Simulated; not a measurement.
# Relaxation around Sc on the Sn site in SnO₂

Sc on the Sn site in SnO₂, a crystal with space group P4₂/mnm: charge state −2, in a supercell of 72 atoms whose total spin moment was set to 1 μB. The atoms were relaxed with r²SCAN.

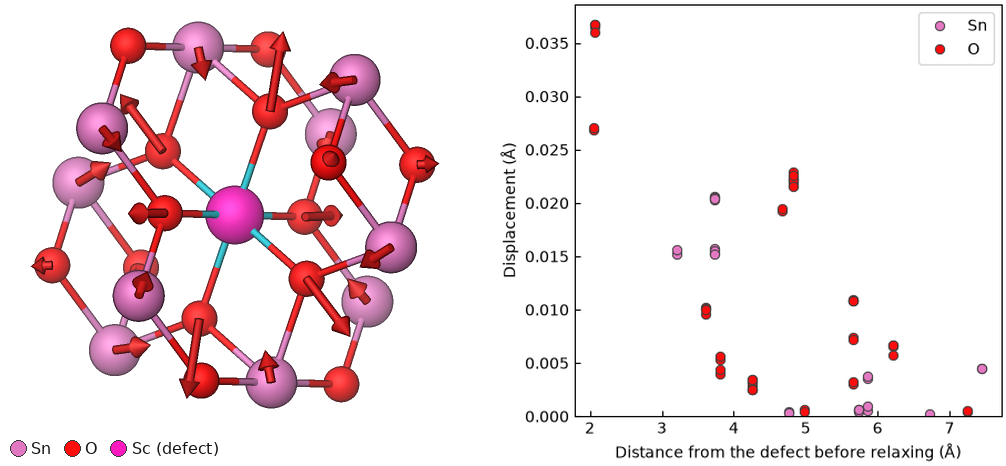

Left: the surroundings of the defect before relaxing, with arrows 41 times as long as the displacements. Right: how far each other atom moves.

The nearest neighbours of the Sc atom are six O. Their distance from it grows from 2.06 to 2.10 Å on average. The largest displacement of another atom is 0.04 Å; beyond 4.8 Å, half the shortest distance between a defect and its periodic image, no atom moves by more than 0.03 Å.

Cost of the run (relaxation of atoms, r2SCAN, spin-polarised, ScSn23O48, 72 atoms, charge -2, k-mesh 1×1×1, cutoff 500 eV): 5.4 min of wall time on 4 threads of Arm Neoverse V1, shared host.
